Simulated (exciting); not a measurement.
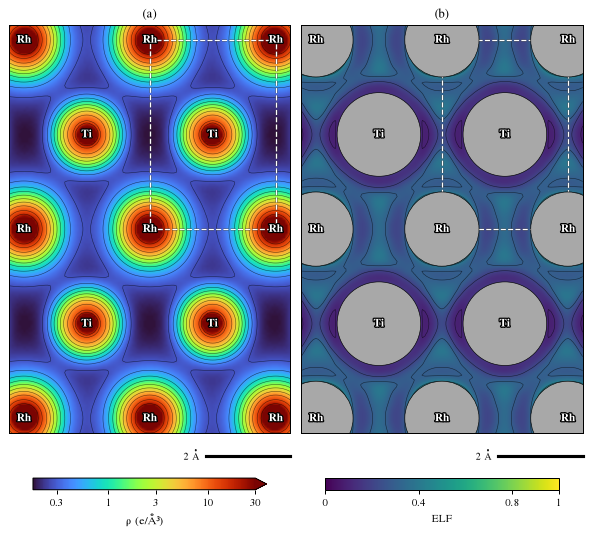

Figure 1: TiRh. (a) electron density; (b) electron localisation function on the (101̄) plane of the conventional cell. Grey discs cover the atomic cores in the ELF map.

Space group P4/mmm.

These are results of exciting Kohn-Sham DFT of a periodic cell, RPBE with D2, spin-orbit coupling, all-electron LAPW+lo, shipped species files (exciting), not measurements.

```xyz
2
Lattice="2.9880 0.0000 0.0000 0.0000 2.9880 0.0000 0.0000 0.0000 3.3500" Properties=species:S:1:pos:R:3 pbc="T T T"
Rh    0.0000    0.0000    0.0000
Ti    1.4940    1.4940    1.6750
```

Q: Interpret the plot.

A: Atoms in the plane: Rh and Ti.
Ti–Rh (2.70 Å): the density is about 0.31 e/Å³ at the midpoint; the ELF is about 0.25 at the midpoint: no localised pair shows between them.
Rh–Rh (2.99 Å): ρ at the midpoint is about 0.27 e/Å³; the ELF is about 0.35 at the midpoint; no localised pair shows between them.
Ti–Ti (2.99 Å): ρ is about 0.17 e/Å³ halfway; the ELF is about 0.25 at the midpoint; no shared electron pair shows on this line.
Between the atoms the lowest density in this plane is 0.17 e/Å³.

The exciting run behind this (2 atoms in its input) took 5.2 min on one thread of Arm Neoverse N1. The host was shared with other jobs, which can slow a run.
